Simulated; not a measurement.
# Atoms in Li₃P₇

Li₃P₇ in the orthorhombic space group P2₁2₁2₁; a = 7.627 Å, b = 9.832 Å and c = 10.533 Å. This is the relaxed structure, by r²SCAN.

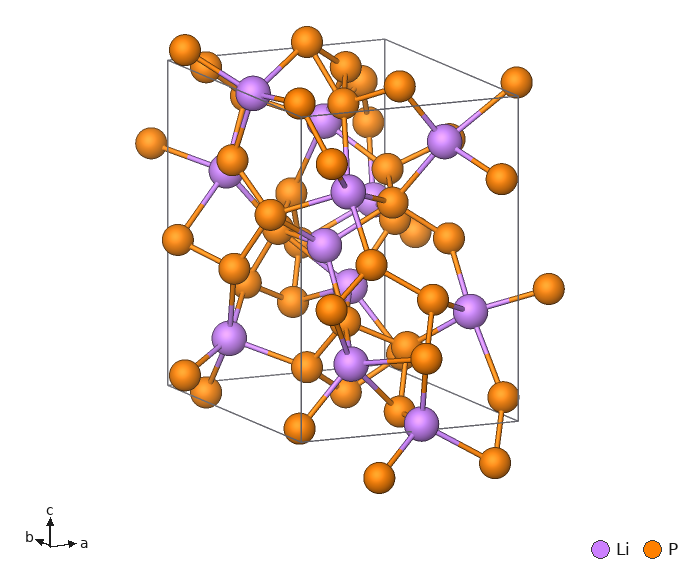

The frame is the conventional cell. Atoms beyond the cell are drawn where they complete the neighbours of those inside.

Of the 12 Li atoms in the cell, 4 have five P neighbours, three at 2.62–2.72 Å and two at 2.97–2.99 Å. 4 have four P neighbours, three at 2.51–2.57 Å and one at 2.70 Å, at the corners of a distorted tetrahedron. The other 4 have five P neighbours, four at 2.61–2.64 Å and one at 2.96 Å, at the corners of a distorted square pyramid. Taken together, the bonds run through the whole crystal in three dimensions.

The conventional cell holds 4 formula units in 789.8 Å³, which makes a density of 2.00 g/cm³. The run says nothing on whether this crystal structure is the stable one.

Measured cost: 4.9 min on 4 threads of Arm Neoverse V1, shared host (cell relaxation, r2SCAN, Li3P7, 40 atoms, k-mesh 4×3×3, cutoff 500 eV).
